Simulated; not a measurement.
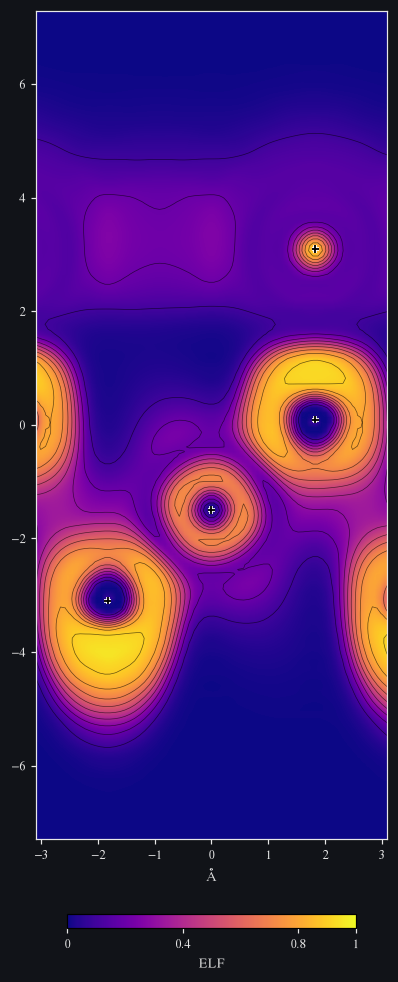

The ELF on a plane through atoms (crosses mark nuclei in the plane).

Computed with DFT PBE+D3(BJ), scalar-relativistic, plane waves, PAW.

Candidates:
A. Ge$_{4}$Au (slab), a = 4.03 Å, b = 4.03 Å, c = 21.50 Å, α = 90.00°, β = 90.00°, γ = 120.00°. A point of a scan over the structure, not its minimum; not relaxed (largest force 0.8 eV/Å); computed without spin polarisation; PAW files of the earlier set (soft_1).
B. CuWS$_{2}$ (slab), a = 3.17 Å, b = 3.17 Å, c = 20.19 Å, α = 90.00°, β = 90.00°, γ = 120.00°. A point of a scan over the structure, not its minimum; not relaxed (largest force 0.3 eV/Å); PAW files of the earlier set (soft_1); the program warned that a starting moment wasn't kept; spin-polarised, but the moments vanished.
C. GaSb (slab), a = 4.35 Å, b = 4.35 Å, c = 18.91 Å, α = 90.00°, β = 90.00°, γ = 120.00°. A point of a scan over the structure, not its minimum; PAW files of the earlier set (soft_1).

### Which system is this?

Candidate B: CuWS$_{2}$ on the (110) plane of the calculation cell, a cut from vacuum to vacuum, which holds W, S and Cu. W–S (2.43 Å): the ELF peaks at about 0.85 in the valence shell of S, 0.8 Å from its nucleus, and is about 0.40 at the midpoint. Cu–S (3.00 Å): the ELF peaks at about 0.95 in the valence shell of S, 0.9 Å from its nucleus, and drops to about 0.10 between the two atoms.

Wall times: PBE+D3(BJ) single point (2 runs, 4 to 5 atoms), 40 to 80 s each; PBE+D3(BJ) relaxation (4 atoms), 3 min. They ran on one thread of Arm Neoverse N1 or Arm Neoverse V1. Launch command: `dft run input.yaml --threads 1 --pin off --max-ram 3072MiB --backend cpu --events-out ev --progress --plain --runs-dir out`. The times give a sense of scale, and aren't a controlled comparison. The hosts were shared with other jobs. The program was a development build.
